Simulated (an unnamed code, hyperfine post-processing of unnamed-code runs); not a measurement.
# Fermi-contact shifts in MnHO2

How far does Mn shift the 1H and 17O resonances of MnHO2 at 320 K?

Method: DFT, PBEsol+U, plane-wave PAW, default files (PAW set soft_2), collinear spin, scalar-relativistic, in the unnamed code.

## Step 1: Set-up

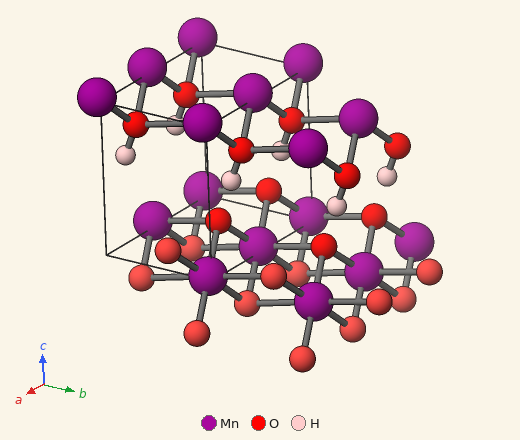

Start, viewed slightly off an axis; manganese purple, oxygen red, hydrogen pink. 1×2×1 cells are drawn. Some periodic images of atoms are drawn too.

The cell is a computed entry of the Materials Project; it need not be the form that is stable at ambient conditions. The run's cell holds 8 atoms, a multiple of the primitive cell, so that one ion can be reversed against another. The atoms were relaxed beforehand at this level of theory at fixed cell, with all moments parallel.

## Step 2: Saturated spin state

With all Mn moments parallel, the spin density at each nucleus is that of the fully magnetised paramagnet. A Hubbard U holds the open shell closer to the ion than the plain functional does, which changes how much spin reaches the ligands.

Input file input.yaml:

```yaml
crystal:
  lattice:
    - [0.0, -5.7762581, 0.0]
    - [-2.82967322, 1.44406452, 0.0]
    - [1.43125534, 0.0, -4.53135542]
  atoms:
    - { symbol: Mn, position: [0.4888136365, 0.9552546939, 0.0188860273], spin: 4.0 }
    - { symbol: Mn, position: [0.9888136365, 0.9552546939, 0.0188860273], spin: 4.0 }
    - { symbol: O, position: [0.1959346174, 0.7837284561, 0.2361299038] }
    - { symbol: O, position: [0.6959346174, 0.7837284561, 0.2361299038] }
    - { symbol: O, position: [0.2777741978, 0.111106302, 0.7835443212] }
    - { symbol: O, position: [0.7777741978, 0.111106302, 0.7835443212] }
    - { symbol: H, position: [0.2410018233, 0.964007648, 0.5462262677] }
    - { symbol: H, position: [0.7410018233, 0.964007648, 0.5462262677] }
magnetization:
  spin_polarized: true
kpoints:
  mp_grid: { grid: [4, 8, 5] }
scf:
  lower_state_search: "off"
  occupations: { method: fermi_dirac, width: 0.02 }
hamiltonian:
  xc: pbesol
  hubbard: [{ species: Mn, l: d, u_eff: 3.9 }]
output:
  efg:
    contact_densities: true
    quadrupole_moments_barn: { Mn: 0.33, O: -0.02558, H: 0.00285783 }
  forces: false
  write_density: true
  write_potential: true
  elf: true
  volumetric_format: npy
```

Run with:

```bash
> dft run input.yaml --threads 4 --pin off --max-ram 8192MiB --backend cpu --events-out ev --progress --plain --runs-dir out
```

Numbers of over 12 decimals in the logs are rounded to 6 here.

Log:

```text
[a pick of lines, long numbers rounded; other set-up, energy and force rows are left out]
Functional definition: PBEsol
Crystal: 8 atoms, lattice volume = 74.065 Å³
Basis set: ecut = 420 eV, 1461 PW (Γ)
Symmetry: 2 space group operations
Magnetic group: BNS 8.32 (UNI 39), of the structure as read, at distance tolerance 4.2e-5 Å
k-points: 82 of 160 (time reversal used)
Functional: x = pbesol(κ = 0.804, μ = 0.123457), c = pbesol(β = 0.046)
SCF iter   1: F=—  HF=-10016.021442 eV  |F-HF|=—  |Δ(HF+E_count)|=         —  Δρ=1.34e-1 (↑1.34e-1 ↓1.05e-1)  dr2=4.51e1  dr2_m=5.33e-1  M=7.921 μB ∫|m|=8.016 μB  β_m=0.30  ethr=3.10e-3  ⟨swp⟩=6.1  Hψ=24771  notcnv=0
preconditioner: auto → Kerker (q_TF=auto, 2.604 Å⁻¹)  [metal: Δε(μ)=0.010 eV  Ē_g=12.937 eV  σ=0.020 eV  W_gap=0.12  n_scr=20 (ndim 8)  ℏωp=27.3 eV  f_vac=0.020  D(μ)=1.82/eV (n_scr^D=10)]
SCF iter   2: F=—  HF=-10010.323120 eV  |F-HF|=—  |Δ(HF+E_count)|=    5.70e0  Δρ=5.00e-2 (↑5.00e-2 ↓3.47e-2)  dr2=4.14e0  dr2_m=6.83e-1  M=8.000 μB ∫|m|=8.596 μB  β_m=0.30  ethr=3.10e-3  ⟨swp⟩=3.3  Hψ=15034  notcnv=0  defer=671
preconditioner: auto → Resta (q_TF=auto, 2.604 Å⁻¹)  ε∞=5.1  [insulator: Δε(μ)=0.141 eV  Ē_g=13.550 eV  σ=0.020 eV  W_gap=0.58  n_scr=20 (ndim 8)  ℏωp=27.3 eV  f_vac=0.010  D(μ)=0.63/eV (n_scr^D=2)  ε∞_Penn≈5.1]
SCF iter   3: F=—  HF=-10009.982235 eV  |F-HF|=—  |Δ(HF+E_count)|=   3.41e-1  Δρ=3.35e-2 (↑3.35e-2 ↓2.65e-2)  dr2=2.00e0  dr2_m=3.19e-1  M=8.000 μB ∫|m|=8.580 μB  β_m=0.65  ethr=3.10e-3  ⟨swp⟩=2.4  Hψ=8972  notcnv=0  defer=671
SCF iter   4: F=—  HF=-10010.028965 eV  |F-HF|=—  |Δ(HF+E_count)|=   4.67e-2  Δρ=1.02e-2 (↑1.02e-2 ↓9.11e-3)  dr2=2.49e-1  dr2_m=6.77e-3  M=8.000 μB ∫|m|=8.488 μB  β_m=0.64  ethr=3.10e-3  ⟨swp⟩=3.2  Hψ=11842  notcnv=0  defer=668
SCF iter   5: F=—  HF=-10010.016079 eV  |F-HF|=—  |Δ(HF+E_count)|=   1.29e-2  Δρ=9.18e-3 (↑9.18e-3 ↓3.64e-3)  dr2=9.34e-2  dr2_m=8.93e-3  M=8.000 μB ∫|m|=8.435 μB  β_m=0.71  ethr=4.45e-4  ⟨swp⟩=2.7  Hψ=11359  notcnv=0  defer=700
SCF iter   6: F=—  HF=-10010.022179 eV  |F-HF|=—  |Δ(HF+E_count)|=   6.10e-3  Δρ=3.88e-3 (↑3.88e-3 ↓3.41e-3)  dr2=2.40e-2  dr2_m=1.72e-3  M=8.000 μB ∫|m|=8.399 μB  β_m=0.66  ethr=1.67e-4  ⟨swp⟩=2.4  Hψ=9713  notcnv=0  defer=701
SCF iter   7: F=—  HF=-10010.023115 eV  |F-HF|=—  |Δ(HF+E_count)|=   9.36e-4  Δρ=1.75e-3 (↑1.75e-3 ↓8.87e-4)  dr2=3.29e-3  dr2_m=5.62e-4  M=8.000 μB ∫|m|=8.379 μB  β_m=0.69  ethr=4.29e-5  ⟨swp⟩=2.4  Hψ=10056  notcnv=0  defer=701
SCF iter   8: F=—  HF=-10010.025108 eV  |F-HF|=—  |Δ(HF+E_count)|=   1.99e-3  Δρ=6.07e-4 (↑5.19e-4 ↓6.07e-4)  dr2=9.20e-4  dr2_m=3.84e-5  M=8.000 μB ∫|m|=8.366 μB  β_m=0.72  ethr=5.88e-6  ⟨swp⟩=2.1  Hψ=10718  notcnv=0  defer=701
SCF iter   9: F=—  HF=-10010.025531 eV  |F-HF|=—  |Δ(HF+E_count)|=   4.23e-4  Δρ=2.02e-4 (↑9.65e-5 ↓2.02e-4)  dr2=4.75e-5  dr2_m=6.86e-6  M=8.000 μB ∫|m|=8.360 μB  β_m=0.77  ethr=1.64e-6  ⟨swp⟩=2.0  Hψ=9982  notcnv=0  defer=701
SCF iter  10: F=—  HF=-10010.025589 eV  |F-HF|=—  |Δ(HF+E_count)|=   5.76e-5  Δρ=4.53e-5 (↑4.53e-5 ↓3.04e-5)  dr2=2.10e-6  dr2_m=2.97e-7  M=8.000 μB ∫|m|=8.358 μB  β_m=0.88  ethr=8.49e-8  ⟨swp⟩=2.0  Hψ=9419  notcnv=0  defer=701
SCF iter  11: F=—  HF=-10010.025593 eV  |F-HF|=—  |Δ(HF+E_count)|=   4.61e-6  Δρ=7.93e-6 (↑7.93e-6 ↓7.58e-6)  dr2=1.35e-7  dr2_m=1.07e-8  M=8.000 μB ∫|m|=8.358 μB  β_m=0.94  ethr=3.74e-9  ⟨swp⟩=2.0  Hψ=9117  notcnv=0  defer=701
iter 12 met the thresholds in force, and the SCF goes on: an eigenvalue changes by 0.20 meV, over its tolerance of 0.07 meV (output.eigenvalues, Limitations)
SCF iter  12: F=-10010.025594 eV  HF=-10010.025594 eV  |F-HF|=5.46e-12  |Δ(HF+E_count)|=   4.56e-7  Δρ=4.57e-6 (↑4.57e-6 ↓1.64e-6)  dr2=2.34e-8  dr2_m=2.37e-9  M=8.000 μB ∫|m|=8.358 μB  β_m=0.97  ethr=1.79e-10  ⟨swp⟩=9.6  Hψ=23260  notcnv=0
SCF iter  13: F=-10010.025594 eV  HF=-10010.025594 eV  |F-HF|=2.18e-11  |Δ(HF+E_count)|=   1.37e-8  Δρ=6.77e-7 (↑4.63e-7 ↓6.77e-7)  dr2=4.07e-10  dr2_m=1.05e-10  M=8.000 μB ∫|m|=8.358 μB  ethr=4.18e-11  ⟨swp⟩=1.1  Hψ=15944  notcnv=0
SCF 1 converged in 13 iterations: F = -10010.025594 eV  dr2 = 4.07e-10
SCF converged after 13 iterations
an eigenvalue changed by more than its tolerance at an iteration that met the thresholds in force, so the SCF went on 1 time: the last check found none over its tolerance
Magnetization: 8.0000 μB (32.0000 up, 24.0000 down)
Absolute magnetization: 8.3742 μB (∫|ρ↑−ρ↓|, with the PAW one-centre terms)
Per-site moments (μB) at R_I (Å): [(3.364566, 0.792218), (3.364566, 0.792218), (-0.010155, 0.580272), (-0.010155, 0.580272), (0.002555, 0.444714), (0.002555, 0.444714), (0.00566231, 0.444714), (0.00566231, 0.444714)]
Free energy (F): -10010.025594 eV
Fermi energy:    8.301112 eV
--- PAW observables at the nuclei: V_zz in 10²¹ V/m², potentials from the cell's mean, atoms counted from 1 ---
  atom   1  Mn V_zz =    +2.180405   η = 0.1228   by run symmetry: allowed   C_q = +17.3982 MHz
            electrostatic potential = -3025.860120 V   contact ρ = 87589.433716 e/Å³   contact ρ_s (e/Å³): all electrons -1.673651, valence +6.841898
  atom   2  Mn V_zz =    +2.180405   η = 0.1228   by run symmetry: allowed   C_q = +17.3982 MHz
            electrostatic potential = -3025.860120 V   contact ρ = 87589.433716 e/Å³   contact ρ_s (e/Å³): all electrons -1.673651, valence +6.841898
  atom   3  O  V_zz =    -3.914029   η = 0.1467   by run symmetry: allowed   C_q = +2.4209 MHz
            electrostatic potential = -621.970883 V   contact ρ = 2143.722321 e/Å³   contact ρ_s (e/Å³): all electrons +0.589028, valence +0.549899
  atom   4  O  V_zz =    -3.914029   η = 0.1467   by run symmetry: allowed   C_q = +2.4209 MHz
            electrostatic potential = -621.970883 V   contact ρ = 2143.722321 e/Å³   contact ρ_s (e/Å³): all electrons +0.589028, valence +0.549899
  atom   5  O  V_zz =    +5.831912   η = 0.6166   by run symmetry: allowed   C_q = -3.6072 MHz
            electrostatic potential = -621.486782 V   contact ρ = 2142.196423 e/Å³   contact ρ_s (e/Å³): all electrons +0.614678, valence +0.601690
  atom   6  O  V_zz =    +5.831912   η = 0.6166   by run symmetry: allowed   C_q = -3.6072 MHz
            electrostatic potential = -621.486782 V   contact ρ = 2142.196423 e/Å³   contact ρ_s (e/Å³): all electrons +0.614678, valence +0.601690
  atom   7  H  V_zz =    +1.315923   η = 0.0791   by run symmetry: allowed   C_q = +0.0909 MHz
            electrostatic potential = -39.591144 V   contact ρ = 2.305895 e/Å³   contact ρ_s (e/Å³): all electrons +0.039539, valence +0.039612
  atom   8  H  V_zz =    +1.315923   η = 0.0791   by run symmetry: allowed   C_q = +0.0909 MHz
            electrostatic potential = -39.591144 V   contact ρ = 2.305895 e/Å³   contact ρ_s (e/Å³): all electrons +0.039539, valence +0.039612
--- Band table (eV; the first three rows and the last of 164) ---
  k-point 0 ↑: bands = ["-73.8373", "-73.8279", "-42.8090", "-42.7445", "-42.7332", "-42.7057", "-42.4876", "-42.4799", "-12.1381", "-11.1889", "-9.8010", "-9.6912", "-1.4835", "0.2452", "0.5416", "1.0854", "1.6080", "2.1497", "2.8532", "3.1096", "3.4369", "3.6300", "3.8159", "3.8429", "4.0440", "4.7596", "5.0296", "5.6050", "5.6211", "6.0830", "7.4543", "7.9336", "9.3397", "9.9065", "11.8555", "15.3567", "15.8663", "17.6208", "18.8370", "20.1051"]
  k-point 1 ↑: bands = ["-73.8373", "-73.8279", "-42.8090", "-42.7446", "-42.7332", "-42.7057", "-42.4876", "-42.4799", "-11.9995", "-11.1991", "-9.9555", "-9.7902", "-0.9816", "-0.0240", "0.8726", "1.0648", "1.7228", "2.1188", "2.8731", "3.0078", "3.4311", "3.5349", "3.5595", "3.6513", "4.1566", "4.6687", "5.0921", "5.7097", "5.7200", "5.8808", "7.3863", "7.8506", "9.1940", "9.8256", "12.4339", "15.2646", "15.6669", "17.6772", "18.5894", "19.6269"]
  k-point 2 ↑: bands = ["-73.8373", "-73.8278", "-42.8089", "-42.7447", "-42.7333", "-42.7057", "-42.4876", "-42.4799", "-11.6785", "-11.2152", "-10.4631", "-9.7731", "-0.2219", "0.1773", "1.0455", "1.1783", "1.9204", "2.0702", "2.1324", "2.9008", "3.2616", "3.2858", "3.4233", "3.6430", "4.2192", "4.6140", "5.2218", "5.6794", "5.8821", "5.9462", "7.1068", "7.6902", "9.0444", "9.6873", "13.2748", "14.7503", "16.4895", "17.4951", "18.0907", "18.4765"]
  k-point 81 ↓: bands = ["-69.5578", "-69.5578", "-38.7906", "-38.7906", "-38.7562", "-38.7562", "-37.8995", "-37.8995", "-11.2047", "-11.1317", "-9.8476", "-9.7404", "0.4678", "0.6289", "2.7696", "2.8763", "3.2955", "3.3126", "3.7641", "3.8093", "4.6914", "4.7023", "5.2060", "5.4279", "10.9274", "10.9322", "11.1642", "11.1987", "11.3841", "11.4223", "11.6642", "11.6878", "12.1166", "12.1569", "16.8895", "16.9238", "18.5396", "18.6149", "19.3140", "19.3905"]
Occupation matrices written to <dir>
```

Run time: 12 s. Hardware: 4 threads of AMD EPYC 9R14 (Zen 4), shared host; peak memory 0.71 GiB; 42 s of CPU time.

The cell holds 8.00 μB on 2 Mn, so S = 2.00. The contact field is B = (2μ₀/3) μB ρ_s, 7.769 T for 1 e/Å³, and A_iso = γB/(2πS) sums over all ions. The valence part leaves out the polarisation of the shells that the files keep in the core (H has none; for Li and Na most or all inner electrons count as valence):

```tsv
site	atom	atoms in cell	links to Mn	field (T)	valence part (T)	A_iso (MHz)
H	7	2	3 Mn through links of 121° (3)	0.307	0.308	6.54
O(1)	3	2	bonded to 3 Mn at 1.92 to 2.26 Å	4.58	4.27	-13.2
O(2)	5	2	bonded to 3 Mn at 1.96 to 2.31 Å	4.78	4.67	-13.8
```

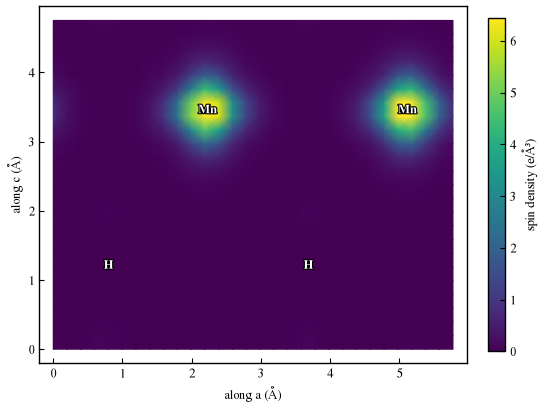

Spin density in the ac plane at fractional y = 0.955, with atoms of Mn and H within 0.2 Å of it. The map starts off the cell's origin, so that atoms lie inside it.

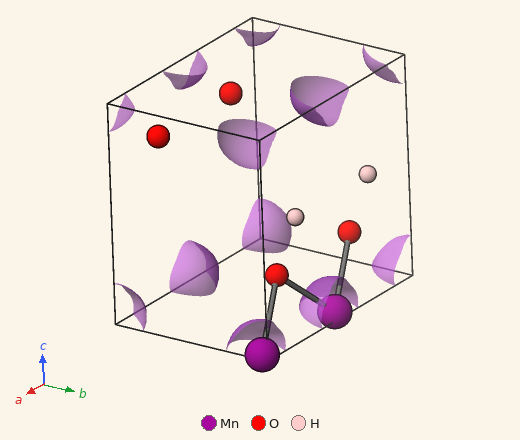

Surface of spin density = 0.57 e/Å³, which holds about 70 % of the integral of its size. Bonds to atoms that aren't drawn are left out.

## Step 3: One ion reversed at a time

Above the ordering point the moments are not free: their couplings set the Weiss constant, which scales every shift. Reversing one ion measures these couplings, and shows at once how much of each shift that ion sends.

input.yaml, the sections that differ from step 2:

```yaml
crystal:
  lattice:
    - [0.0, -5.7762581, 0.0]
    - [-2.82967322, 1.44406452, 0.0]
    - [1.43125534, 0.0, -4.53135542]
  atoms:
    - { symbol: Mn, position: [0.4888136365, 0.9552546939, 0.0188860273], spin: -3.4 }
    - { symbol: Mn, position: [0.9888136365, 0.9552546939, 0.0188860273], spin: 3.4 }
    - { symbol: O, position: [0.1959346174, 0.7837284561, 0.2361299038] }
    - { symbol: O, position: [0.6959346174, 0.7837284561, 0.2361299038] }
    - { symbol: O, position: [0.2777741978, 0.111106302, 0.7835443212] }
    - { symbol: O, position: [0.7777741978, 0.111106302, 0.7835443212] }
    - { symbol: H, position: [0.2410018233, 0.964007648, 0.5462262677] }
    - { symbol: H, position: [0.7410018233, 0.964007648, 0.5462262677] }
output:
  efg:
    contact_densities: true
    quadrupole_moments_barn: { Mn: 0.33, O: -0.02558, H: 0.00285783 }
  forces: false
# magnetization, kpoints, scf, hamiltonian: as in step 2
```

Log:

```text
[a pick of lines, long numbers rounded; other set-up, energy and force rows are left out]
[...]
atom   1  Mn V_zz =    +2.151167   η = 0.2421   by run symmetry: allowed   C_q = +17.1649 MHz
[...]
atom   2  Mn V_zz =    +2.151167   η = 0.2421   by run symmetry: allowed   C_q = +17.1649 MHz
[...]
atom   3  O  V_zz =    -3.533524   η = 0.3263   by run symmetry: allowed   C_q = +2.1856 MHz
[...]
atom   4  O  V_zz =    -3.533524   η = 0.3263   by run symmetry: allowed   C_q = +2.1856 MHz
[...]
atom   5  O  V_zz =    +5.725787   η = 0.6861   by run symmetry: allowed   C_q = -3.5415 MHz
[...]
atom   6  O  V_zz =    +5.725787   η = 0.6861   by run symmetry: allowed   C_q = -3.5415 MHz
[...]
atom   7  H  V_zz =    +1.311428   η = 0.0817   by run symmetry: allowed   C_q = +0.0906 MHz
[...]
atom   8  H  V_zz =    +1.311428   η = 0.0817   by run symmetry: allowed   C_q = +0.0906 MHz
[...]
Occupation matrices written to <dir>
```

It took 5.7 s on 4 threads; peak memory 0.68 GiB; 20 s of CPU time.

The parallel state has -10010.0256 eV at zero smearing. Each flip reverses one ion with all its periodic images. It gives an energy and, by half the change of the contact field, the share of that set of ions in each shift at 320 K (ppm; atoms of one site can get unlike shares):

```tsv
atom reversed	energy (eV)	change (meV)	H	O(1)	O(2)
Mn1	-10010.0799	-54.3	597 / 693	1710 / 17500	1700 / 18400
```

In mean-field theory Θ = ΔE (S + 1) / (6 S k_B): Θ = -158 K. Couplings between an ion and its own images are missing, and in this cell images lie no farther than 1.2 times the shortest distance between magnetic ions, so couplings that may matter are lost and this Θ is not relied on. Θ = 0 is used for the shifts.

## Step 4: Cost against result

Spin transfer to the ligands hangs on how far the functional delocalises the open shell, so other levels show how much the fields depend on it.

Contact fields (T) with all moments parallel; times on 4 threads of AMD EPYC 9R14 (Zen 4), shared host. HSE06 ran on a 3×5×3 mesh, against 4×8×5 for the first row.

```tsv
level	moment (μB)	time	H	O(1)	O(2)
PBEsol +U Mn 3.9 eV	8.00	12 s	0.307	4.58	4.78
PBEsol	8.00	9.4 s	0.343	6.67	7.10
HSE06	8.00	42 s	0.243	4.99	4.93
```

Not finished: PBEsol+U on JTH files (refused after 0.04 s).

## Step 5: From fields to shifts

The shift is δ = B · g μB (S + 1) / (3 k_B (T − Θ)) with g = 2; at 320 K and Θ = 0 K one tesla gives 4198 ppm. The anisotropy is a sum over point dipoles on the Mn ions, scaled alike; on atoms bound to Mn, spin in their own p shell adds an anisotropy that this leaves out.

```tsv
site	nucleus	δ_iso (ppm)	with the calculated Θ	reduced anisotropy (ppm)	asymmetry
H	1H	1290	864	2910	0.14
O(1)	17O	19200	12900	-2260	0.56
O(2)	17O	20000	13400	-1880	0.47
```

The reduced anisotropy is δ_zz − δ_iso, with zz the principal value farthest from δ_iso. The Weiss constant adds its own doubt: exchange couplings from semilocal functionals with a U can miss even their sign, and a Θ lower by 100 K would lower every shift by 24 %.

1H MAS at 2.35 T (100.1 MHz), 30 kHz, 320 K; contact and dipolar shift alone, no orbital or quadrupolar part; lines under 1.5 % of the strongest are left out. Lines of the NMR spectrum (strongest = 100):

```tsv
position (ppm)	label	intensity
-809.1	H -7	3.9
-509.3	H -6	14
-209.5	H -5	47
90.3	H -4	100
390.2	H -3	89
690.0	H -2	62
989.8	H -1	28
1289.7	H centre	33
1589.5	H +1	37
1889.3	H +2	36
2189.1	H +3	26
2489.0	H +4	29
2788.8	H +5	20
3088.6	H +6	32
3388.5	H +7	30
3688.3	H +8	22
3988.1	H +9	12
4287.9	H +10	5.5
4587.8	H +11	2.0
```

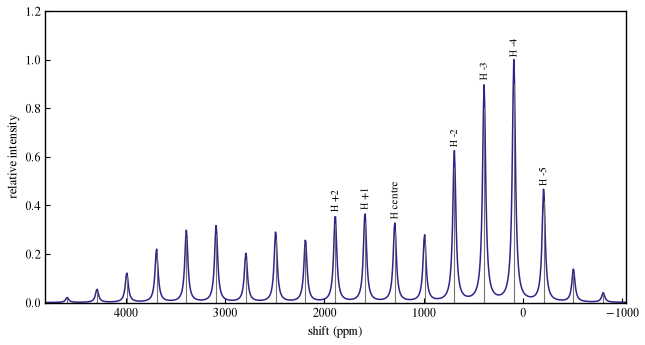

The NMR spectrum, broadened with Lorentzians of width 37 ppm; bars mark the lines.

## Step 6: Summary of results

- spin of Mn: 2.00
- Weiss constant, mean field (rough, not used): -158 K
- 1H contact shift at 320 K, Θ = 0 K: 1290 ppm
- 17O contact shift at 320 K, Θ = 0 K: 19200, 20000 ppm

At 320 K the Mn moments shift 1H on H by 1290 ppm, 17O on O(1) by 19200 ppm and 17O on O(2) by 20000 ppm, scaled with a pure Curie law. No measured Weiss constant is at hand, and the one from single flips is too rough to scale with, so the shifts are given for a pure Curie law; each 30 K of Θ would move them by about 9 %. The calculated Θ of -158 K would multiply them by 0.67. Over the levels shown that keep the moment, the field at H runs from 0.243 T (HSE06) to 0.343 T (PBEsol). 2 further runs of this session (trial settings, or flips that did not finish) are not shown. All this holds only well above the ordering temperature and the strongest exchange, neither of which is computed. The orbital (chemical) shift and the pseudocontact shift from g anisotropy are not included. For anions bound to the magnetic ion the point-dipole anisotropy lacks the spin in their own p orbitals, and their lines are broad and relax fast. The dipole sum is for a spherical crystallite; bulk susceptibility, which broadens real lines, and quadrupolar couplings are left out.

[Logs are printed without paths, hosts, clocks, repeated set-up lines and the standing remarks that a program may print on its own settings, such as how far it seeks lower states.]

[Hosts, paths, dates, database ids (printed as entryN), source tags and the programs' standing remarks are cut or masked in the printed files.]
